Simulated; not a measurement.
# Preparing BeH2 (Ibam) as a host crystal, part 3 of 3

Aim: the runs on the perfect crystal BeH2 (Ibam) that a defect calculation needs first.

Plane-wave PAW DFT, PBEsol; single point of the host's primitive cell on a dense mesh (the session's first sound run).

So far: Set-up; Primitive cell on a dense mesh; Self-consistent run; Defect free supercell relaxed from its symmetric sites.

### 5. Defect free supercell relaxed from displaced atoms

This step: plane-wave PAW DFT, PBEsol; relaxation of the defect-free supercell from random displacements, a test of the host's stability.

The input, pristine.rattled/input.yaml:

```yaml
crystal:
  lattice:
    - [0.0, 8.7573595481, 7.5377721599]
    - [3.9933261508, 0.0, 7.5377721599]
    - [3.9933261508, 8.7573595481, 0.0]
  atoms:
    - { symbol: Be, position: [0.125, 0.625, 0.375] }
    - { symbol: Be, position: [0.375, 0.875, 0.625] }
    - { symbol: Be, position: [0.625, 0.125, 0.875] }
    - { symbol: Be, position: [0.875, 0.375, 0.125] }
    - { symbol: Be, position: [0.125, 0.625, 0.875] }
    - { symbol: Be, position: [0.375, 0.875, 0.125] }
    - { symbol: Be, position: [0.625, 0.125, 0.375] }
    - { symbol: Be, position: [0.875, 0.375, 0.625] }
    - { symbol: Be, position: [0.024684115, 0.475315885, 0.6434093855] }
    - { symbol: Be, position: [0.274684115, 0.725315885, 0.8934093855] }
    - { symbol: Be, position: [0.524684115, 0.975315885, 0.1434093855] }
    - { symbol: Be, position: [0.774684115, 0.225315885, 0.3934093855] }
    - { symbol: Be, position: [0.1434093855, 0.3565906145, 0.024684115] }
    - { symbol: Be, position: [0.3934093855, 0.6065906145, 0.274684115] }
    - { symbol: Be, position: [0.6434093855, 0.8565906145, 0.524684115] }
    - { symbol: Be, position: [0.8934093855, 0.1065906145, 0.774684115] }
    - { symbol: Be, position: [0.1065906145, 0.8934093855, 0.225315885] }
    - { symbol: Be, position: [0.3565906145, 0.1434093855, 0.475315885] }
    - { symbol: Be, position: [0.6065906145, 0.3934093855, 0.725315885] }
    - { symbol: Be, position: [0.8565906145, 0.6434093855, 0.975315885] }
    - { symbol: Be, position: [0.225315885, 0.774684115, 0.6065906145] }
    - { symbol: Be, position: [0.475315885, 0.024684115, 0.8565906145] }
    - { symbol: Be, position: [0.725315885, 0.274684115, 0.1065906145] }
    - { symbol: Be, position: [0.975315885, 0.524684115, 0.3565906145] }
    - { symbol: H, position: [0.1619041841, 0.9920911674, 0.2485451344] }
    - { symbol: H, position: [0.4119041841, 0.2420911674, 0.4985451344] }
    - { symbol: H, position: [0.6619041841, 0.4920911674, 0.7485451344] }
    - { symbol: H, position: [0.9119041841, 0.7420911674, 0.9985451344] }
    - { symbol: H, position: [0.0079088326, 0.8380958159, 0.4025404859] }
    - { symbol: H, position: [0.2579088326, 0.0880958159, 0.6525404859] }
    - { symbol: H, position: [0.5079088326, 0.3380958159, 0.9025404859] }
    - { symbol: H, position: [0.7579088326, 0.5880958159, 0.1525404859] }
    - { symbol: H, position: [0.2485451344, 0.5974595141, 0.6619041841] }
    - { symbol: H, position: [0.4985451344, 0.8474595141, 0.9119041841] }
    - { symbol: H, position: [0.7485451344, 0.0974595141, 0.1619041841] }
    - { symbol: H, position: [0.9985451344, 0.3474595141, 0.4119041841] }
    - { symbol: H, position: [0.0974595141, 0.7485451344, 0.9920911674] }
    - { symbol: H, position: [0.3474595141, 0.9985451344, 0.2420911674] }
    - { symbol: H, position: [0.5974595141, 0.2485451344, 0.4920911674] }
    - { symbol: H, position: [0.8474595141, 0.4985451344, 0.7420911674] }
    - { symbol: H, position: [0.2195805147, 0.7804194853, 0.4606903432] }
    - { symbol: H, position: [0.4695805147, 0.0304194853, 0.7106903432] }
    - { symbol: H, position: [0.7195805147, 0.2804194853, 0.9606903432] }
    - { symbol: H, position: [0.9695805147, 0.5304194853, 0.2106903432] }
    - { symbol: H, position: [0.2106903432, 0.2893096568, 0.4695805147] }
    - { symbol: H, position: [0.4606903432, 0.5393096568, 0.7195805147] }
    - { symbol: H, position: [0.7106903432, 0.7893096568, 0.9695805147] }
    - { symbol: H, position: [0.9606903432, 0.0393096568, 0.2195805147] }
    - { symbol: H, position: [0.0304194853, 0.4695805147, 0.7893096568] }
    - { symbol: H, position: [0.2804194853, 0.7195805147, 0.0393096568] }
    - { symbol: H, position: [0.5304194853, 0.9695805147, 0.2893096568] }
    - { symbol: H, position: [0.7804194853, 0.2195805147, 0.5393096568] }
    - { symbol: H, position: [0.0393096568, 0.9606903432, 0.7804194853] }
    - { symbol: H, position: [0.2893096568, 0.2106903432, 0.0304194853] }
    - { symbol: H, position: [0.5393096568, 0.4606903432, 0.2804194853] }
    - { symbol: H, position: [0.7893096568, 0.7106903432, 0.5304194853] }
    - { symbol: H, position: [0.1525404859, 0.5014548656, 0.2579088326] }
    - { symbol: H, position: [0.4025404859, 0.7514548656, 0.5079088326] }
    - { symbol: H, position: [0.6525404859, 0.0014548656, 0.7579088326] }
    - { symbol: H, position: [0.9025404859, 0.2514548656, 0.0079088326] }
    - { symbol: H, position: [0.0014548656, 0.6525404859, 0.5880958159] }
    - { symbol: H, position: [0.2514548656, 0.9025404859, 0.8380958159] }
    - { symbol: H, position: [0.5014548656, 0.1525404859, 0.0880958159] }
    - { symbol: H, position: [0.7514548656, 0.4025404859, 0.3380958159] }
    - { symbol: H, position: [0.2420911674, 0.4119041841, 0.8474595141] }
    - { symbol: H, position: [0.4920911674, 0.6619041841, 0.0974595141] }
    - { symbol: H, position: [0.7420911674, 0.9119041841, 0.3474595141] }
    - { symbol: H, position: [0.9920911674, 0.1619041841, 0.5974595141] }
    - { symbol: H, position: [0.0880958159, 0.2579088326, 0.0014548656] }
    - { symbol: H, position: [0.3380958159, 0.5079088326, 0.2514548656] }
    - { symbol: H, position: [0.5880958159, 0.7579088326, 0.5014548656] }
    - { symbol: H, position: [0.8380958159, 0.0079088326, 0.7514548656] }
basis:
  ecutwfc: 420
  xc_grid: 2
hamiltonian:
  xc: pbesol
kpoints:
  mp_grid: { grid: [1, 1, 1] }
scf:
  occupations: { method: fermi_dirac, width: 0.01 }
  max_iter: 80
output:
  forces: true
relax:
  f_tol: 0.01
  max_steps: 120
  random_displacement: { amplitude: 0.08, seed: 57 }
checkpoint:
  write: "../pristine.rattled.run"
  compress: false
  write_wavefunctions: false
  write_every: 100000
```

Started as:

```console
dft run input.yaml --threads 4 --pin off --max-ram 7536MiB --backend cpu --events-out ev --progress --plain --runs-dir out
```

Numbers of over 12 decimals in the logs are rounded to 6 here.

Output:

```text
[...]
Crystal: 72 atoms, lattice volume = 527.207 Å³
Basis set: ecut = 420 eV, 10305 PW (Γ), exchange–correlation on 160×120×144 points (8 copies of the dense FFT grid, shifted against one another)
Bands: 120, of which v1, the nominal top of the filled ones, is band 48 counted from 1 (47 counted from 0)
Symmetry: 1 space group operations
k-points: 1
[...]
SCF iter   1: F=—  HF=-2919.094663 eV  |F-HF|=—  |Δ(HF+E_count)|=         —  Δρ=8.69e-3  dr2=2.71e-1  ethr=1.77e-3  ⟨swp⟩=9.0  Hψ=636  notcnv=0  defer=35
[...]
SCF iter   6: F=-2919.033180 eV  HF=-2919.033180 eV  |F-HF|=3.32e-8  |Δ(HF+E_count)|=   1.29e-6  Δρ=2.48e-6  dr2=3.86e-8  ethr=1.05e-9  ⟨swp⟩=1.0  Hψ=225  notcnv=0
SCF 1 converged in 6 iterations: F = -2919.033180 eV  dr2 = 3.86e-8
[...]
relax step   1: F+E_penalty+E_count = -2919.03318012 eV  Δ(F+E_penalty+E_count) = +0.000e0 eV  max|allowed force component| = 1.771e0 eV/Å  Δτ_max = 0.0000 Å  (6 SCF iters, dr2 threshold 2.50e-6 eV, accepted)
[...]
relax step   2: F+E_penalty+E_count = -2920.69544608 eV  Δ(F+E_penalty+E_count) = -1.662e0 eV  max|allowed force component| = 8.025e-1 eV/Å  Δτ_max = 0.0900 Å  (5 SCF iters, dr2 threshold 1.00e-4 eV, accepted)
relax step   3: F+E_penalty+E_count = -2921.00788719 eV  Δ(F+E_penalty+E_count) = -3.124e-1 eV  max|allowed force component| = 1.800e-2 eV/Å  Δτ_max = 0.0642 Å  (4 SCF iters, dr2 threshold 4.02e-5 eV, accepted)
relax step   4: F+E_penalty+E_count = -2921.00788907 eV  Δ(F+E_penalty+E_count) = -1.881e-6 eV  max|allowed force component| = 1.811e-2 eV/Å  Δτ_max = 0.0000 Å  (3 SCF iters, accepted)
SCF iter   1: F=—  HF=-2921.010267 eV  |F-HF|=—  |Δ(HF+E_count)|=         —  Δρ=1.20e-3  dr2=4.68e-3  ethr=6.54e-5  ⟨swp⟩=3.0  Hψ=199  notcnv=0  defer=68
[...]
SCF iter   5: F=-2921.009171 eV  HF=-2921.009171 eV  |F-HF|=2.74e-9  |Δ(HF+E_count)|=   1.08e-7  Δρ=6.83e-7  dr2=3.00e-9  ethr=1.04e-10  ⟨swp⟩=3.0  Hψ=220  notcnv=0
SCF 5 converged in 5 iterations: F = -2921.009171 eV  dr2 = 3.00e-9
relax step   5: F+E_penalty+E_count = -2921.00917130 eV  Δ(F+E_penalty+E_count) = -1.282e-3 eV  max|allowed force component| = 1.599e-3 eV/Å  Δτ_max = 0.0168 Å  (5 SCF iters, accepted)
SCF converged after 5 iterations
Free energy (F): -2921.009171 eV
[...]
Internal energy: -2921.009171 eV  (E = F + TS)
E sigma→0 (E₀):  -2921.009171 eV
Fermi energy:    1.509632 eV
[...]
--- Forces (eV/Å), atoms counted from 1 ---
  atom   1  Be     0.00007863     0.00055660    -0.00050195
  atom   2  Be    -0.00008036    -0.00049199     0.00051081
  atom   3  Be    -0.00015715     0.00028861    -0.00011720
  atom   4  Be     0.00086165     0.00022938     0.00059669
  atom   5  Be     0.00045668    -0.00088200    -0.00050999
  atom   6  Be    -0.00030793    -0.00024136    -0.00057630
  atom   7  Be    -0.00062769     0.00021780    -0.00008784
  atom   8  Be     0.00007649     0.00010946    -0.00051828
  atom   9  Be    -0.00078844    -0.00017858    -0.00058799
  atom  10  Be     0.00082282     0.00052692     0.00021783
  atom  11  Be    -0.00009426     0.00016041     0.00008277
  atom  12  Be     0.00084135    -0.00033472     0.00000990
  atom  13  Be    -0.00034440    -0.00019615     0.00060825
  atom  14  Be     0.00007403    -0.00038686    -0.00070814
  atom  15  Be    -0.00010510     0.00065962     0.00018211
  atom  16  Be     0.00006985    -0.00026930    -0.00053323
  atom  17  Be     0.00009346    -0.00041796    -0.00071921
  atom  18  Be    -0.00088438     0.00037554    -0.00078793
  atom  19  Be     0.00008145    -0.00055900     0.00005947
  atom  20  Be     0.00057958     0.00053808    -0.00000559
  atom  21  Be    -0.00037041    -0.00055244     0.00050226
  atom  22  Be    -0.00037684    -0.00030755     0.00027202
  atom  23  Be    -0.00039684     0.00060678    -0.00047792
  atom  24  Be     0.00001256    -0.00012238     0.00026945
  atom  25  H     -0.00001365     0.00138476    -0.00051635
  atom  26  H     -0.00007465     0.00040931    -0.00046857
  atom  27  H      0.00011603    -0.00067009     0.00001203
  atom  28  H     -0.00050169    -0.00019112     0.00022063
  atom  29  H      0.00001749    -0.00073868    -0.00055845
  atom  30  H     -0.00053290    -0.00141252    -0.00072627
  atom  31  H     -0.00014181     0.00115889     0.00064464
  atom  32  H      0.00018365    -0.00013889     0.00032087
  atom  33  H      0.00033055    -0.00023794    -0.00030704
  atom  34  H      0.00030606    -0.00083767    -0.00047736
  atom  35  H     -0.00052878     0.00001797     0.00001723
  atom  36  H      0.00036693     0.00011841     0.00035781
  atom  37  H      0.00015022     0.00047184     0.00011517
  atom  38  H     -0.00014362    -0.00010634    -0.00022947
  atom  39  H     -0.00008959    -0.00066508     0.00037352
  atom  40  H     -0.00041037     0.00002836    -0.00050817
[...]
atom  61  H      0.00052105    -0.00077118    -0.00022061
  atom  62  H     -0.00009544     0.00020631     0.00057456
  atom  63  H     -0.00061631     0.00002190    -0.00000611
  atom  64  H      0.00041414     0.00076930     0.00035795
  atom  65  H      0.00030087     0.00025233     0.00016275
  atom  66  H      0.00026460     0.00015706     0.00061636
  atom  67  H     -0.00056363     0.00040014     0.00076342
  atom  68  H      0.00015741    -0.00080431    -0.00070404
  atom  69  H     -0.00003458     0.00040158    -0.00020711
  atom  70  H      0.00067480    -0.00020711    -0.00061926
  atom  71  H     -0.00079273    -0.00073409     0.00096229
  atom  72  H     -0.00031665     0.00137257    -0.00039865
  max |Σ_I F_I| component: 2.78e-6 eV/Å
--- Relaxed structure (5 steps of the walk, 5 accepted, 0 SCFs on fresh bases) ---
  F+E_penalty+E_count = -2921.00917130 eV   max|allowed force component| = 1.599e-3 eV/Å
  atoms:
    - { symbol: Be, position: [0.125743, 0.625374, 0.373952] }
    - { symbol: Be, position: [0.375442, 0.875501, 0.624206] }
    - { symbol: Be, position: [0.625353, 0.125692, 0.874026] }
    - { symbol: Be, position: [0.875517, 0.375403, 0.123915] }
    - { symbol: Be, position: [0.125757, 0.625174, 0.874111] }
    - { symbol: Be, position: [0.375627, 0.875469, 0.124140] }
    - { symbol: Be, position: [0.625394, 0.125556, 0.374338] }
    - { symbol: Be, position: [0.875647, 0.375433, 0.624224] }
    - { symbol: Be, position: [0.028012, 0.473132, 0.639380] }
    - { symbol: Be, position: [0.278060, 0.722943, 0.889322] }
    - { symbol: Be, position: [0.528040, 0.973115, 0.139345] }
    - { symbol: Be, position: [0.778107, 0.222858, 0.389286] }
    - { symbol: Be, position: [0.140730, 0.360052, 0.026702] }
    - { symbol: Be, position: [0.390865, 0.610108, 0.276580] }
    - { symbol: Be, position: [0.640611, 0.860122, 0.526766] }
    - { symbol: Be, position: [0.890729, 0.110194, 0.776617] }
    - { symbol: Be, position: [0.110494, 0.890654, 0.221478] }
    - { symbol: Be, position: [0.360268, 0.140907, 0.471703] }
    - { symbol: Be, position: [0.610363, 0.390758, 0.721555] }
    - { symbol: Be, position: [0.860342, 0.640737, 0.971627] }
    - { symbol: Be, position: [0.223012, 0.777830, 0.608951] }
    - { symbol: Be, position: [0.473023, 0.027829, 0.858958] }
    - { symbol: Be, position: [0.723098, 0.277891, 0.108847] }
    - { symbol: Be, position: [0.973055, 0.527896, 0.358923] }
    - { symbol: H, position: [0.163654, 0.991033, 0.245803] }
    - { symbol: H, position: [0.413399, 0.241360, 0.495992] }
    - { symbol: H, position: [0.663587, 0.490631, 0.746459] }
    - { symbol: H, position: [0.913688, 0.740722, 0.996144] }
    - { symbol: H, position: [0.010368, 0.837424, 0.399370] }
    - { symbol: H, position: [0.260323, 0.087586, 0.649599] }
    - { symbol: H, position: [0.509663, 0.337661, 0.899359] }
    - { symbol: H, position: [0.760033, 0.587484, 0.149440] }
    - { symbol: H, position: [0.247947, 0.599761, 0.662032] }
    - { symbol: H, position: [0.497979, 0.849771, 0.912022] }
    - { symbol: H, position: [0.747670, 0.100060, 0.162264] }
    - { symbol: H, position: [0.997440, 0.350057, 0.412223] }
    - { symbol: H, position: [0.100328, 0.746997, 0.989712] }
    - { symbol: H, position: [0.350218, 0.997363, 0.239678] }
    - { symbol: H, position: [0.600238, 0.247002, 0.489975] }
    - { symbol: H, position: [0.850052, 0.497747, 0.739623] }
    - { symbol: H, position: [0.220328, 0.780250, 0.460947] }
    - { symbol: H, position: [0.470196, 0.030306, 0.711081] }
    - { symbol: H, position: [0.720198, 0.280263, 0.961044] }
    - { symbol: H, position: [0.970416, 0.530407, 0.210866] }
    - { symbol: H, position: [0.212052, 0.288814, 0.469210] }
    - { symbol: H, position: [0.462520, 0.539084, 0.718684] }
    - { symbol: H, position: [0.712327, 0.788988, 0.968962] }
    - { symbol: H, position: [0.962285, 0.038654, 0.218981] }
    - { symbol: H, position: [0.030683, 0.470481, 0.787409] }
    - { symbol: H, position: [0.280806, 0.720309, 0.037307] }
    - { symbol: H, position: [0.530631, 0.970655, 0.287437] }
    - { symbol: H, position: [0.780919, 0.220645, 0.537142] }
    - { symbol: H, position: [0.038443, 0.961669, 0.779585] }
    - { symbol: H, position: [0.288603, 0.211755, 0.029549] }
    - { symbol: H, position: [0.539041, 0.462141, 0.279122] }
    - { symbol: H, position: [0.788934, 0.712178, 0.529129] }
    - { symbol: H, position: [0.150941, 0.503489, 0.258638] }
    - { symbol: H, position: [0.400627, 0.754084, 0.508513] }
    - { symbol: H, position: [0.650785, 0.003737, 0.758523] }
    - { symbol: H, position: [0.901054, 0.253533, 0.008197] }
    - { symbol: H, position: [0.003824, 0.650860, 0.585993] }
    - { symbol: H, position: [0.253058, 0.901040, 0.836315] }
    - { symbol: H, position: [0.503530, 0.150992, 0.086038] }
    - { symbol: H, position: [0.753341, 0.400775, 0.335952] }
    - { symbol: H, position: [0.241167, 0.413137, 0.848771] }
    - { symbol: H, position: [0.490994, 0.663452, 0.098804] }
    - { symbol: H, position: [0.740530, 0.913478, 0.348921] }
    - { symbol: H, position: [0.991374, 0.163451, 0.598927] }
    - { symbol: H, position: [0.087479, 0.259984, 0.002126] }
    - { symbol: H, position: [0.337824, 0.509803, 0.251913] }
    - { symbol: H, position: [0.587444, 0.759674, 0.502546] }
    - { symbol: H, position: [0.837441, 0.010479, 0.751625] }
```

Elapsed: 3.9 s, on 4 threads of Intel Xeon 6975P-C (Granite Rapids), shared host; peak memory 0.67 GiB.

Relaxation path:

| step | energy less that of the first step (eV) | largest force component (eV/Å) |
| --- | --- | --- |
| 1 | 0.0000 | 1.7707 |
| 2 | -1.6623 | 0.8025 |
| 3 | -1.9747 | 0.0180 |
| 4 | -1.9747 | 0.0181 |
| 5 | -1.9760 | 0.0016 |

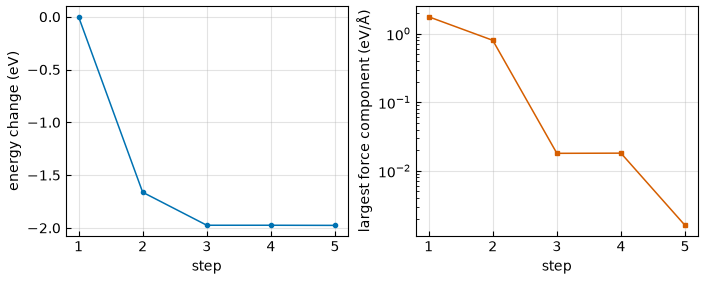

Energy and largest force along the relaxation.

The atoms that moved most (Å, from the sites as typed, ahead of the random displacement, the mean shift of all atoms taken out):

| atom | dx | dy | dz | length |
| --- | --- | --- | --- | --- |
| Be17 | -0.025 | 0.003 | 0.001 | 0.025 |
| Be12 | -0.025 | -0.003 | 0.000 | 0.025 |
| Be15 | 0.024 | -0.003 | -0.002 | 0.024 |
| Be10 | -0.024 | -0.003 | 0.000 | 0.024 |
| Be16 | 0.024 | -0.004 | -0.001 | 0.024 |
| Be24 | 0.024 | 0.003 | 0.000 | 0.024 |
| Be19 | -0.024 | 0.003 | 0.001 | 0.024 |
| Be22 | 0.024 | 0.004 | -0.001 | 0.024 |

The relaxation ends 27 meV an atom lower than the displaced start, with a largest force component of 0.0016 eV/Å.

### 6. Results

```
supercell relaxed in its symmetry less the displaced and relaxed one : 0.000 eV
energy an atom at the zone centre alone less that on the dense mesh  : 0.016 eV
```

In words: Step 4: From the first step to the last the energy fell by 0.041 eV, and the largest move was 0.024 Å (Be20 and 15 other atoms alike). Step 5: The energy fell by 1.976 eV from the randomly displaced start; against the sites as typed, Be17 ends farthest off, by 0.02 Å, once the mean shift is taken out. The displaced cell ends within 0.01 eV of the symmetric one relaxed in its symmetry, so no lower structure shows in this supercell. All at zero temperature.

[Logs are printed without paths, hosts, clocks, repeated set-up lines and the standing remarks that a program may print on its own settings, such as how far it seeks lower states.]

[Hosts, paths, dates, database ids (printed as entryN), source tags and the programs' standing remarks are cut or masked in the printed files.]

[Runs of the host that timed out are not shown.]

[For some hosts the program warned that the k-mesh of the response run may be too coarse for force constants and the static dielectric constant; such warnings are not always shown.]
